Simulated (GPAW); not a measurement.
# The O K absorption edge of PbO, by direction of the field

Litharge (PbO), tetragonal, space group P4/nmm (No. 129); a = 3.990 Å and c = 5.010 Å. Nearest to the absorbing atom are four Pb at 2.33 Å and four O at 2.82 Å. The O K edge was computed with LDA in GPAW, from dipole transitions into the empty bands. One of the 8 atoms of the repeated cell carries a full core hole. Each line is drawn as a Gaussian of 0.9 eV full width that widens to 3.5 eV at 25 eV.

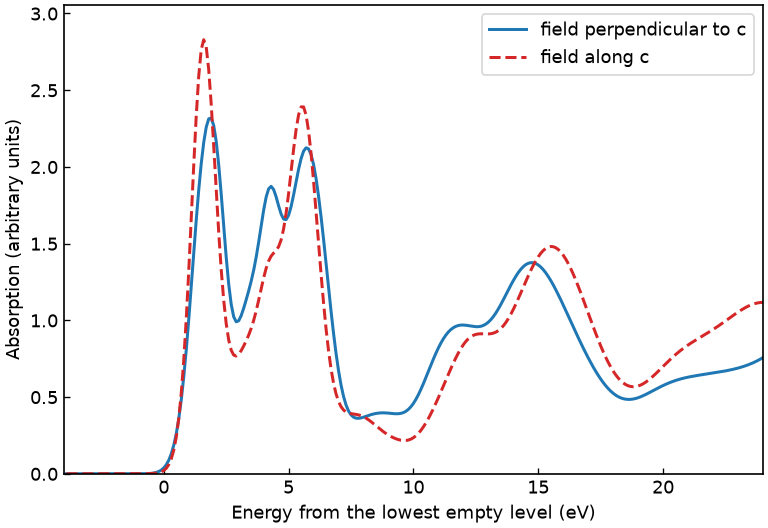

The highest maximum belongs to the field along c, at 1.6 eV; the curve for the field perpendicular to c peaks at 1.9 eV with 82 % of that height. At a K edge the field picks out the empty p states that point along it, so the difference shows how these are oriented. The curves are means over the equivalent atoms of the cell. The cell is small for a core hole: its images are 5.6 Å away.

What the underlying runs cost (GPAW, LDA, PbO, cutoff 500 eV), all on 4 MPI ranks of Intel Xeon 6975P-C (Granite Rapids), shared host:

| run | atoms | k-mesh | spectrum's k-mesh | empty bands | core hole | wall time |
| --- | --- | --- | --- | --- | --- | --- |
| SCF | 4 | 6×6×5 | – | – | – | 7.2 s |
| core-level spectrum | 8 | 4×4×4 | 5×5×5 | 98 | FCH | 61 s |
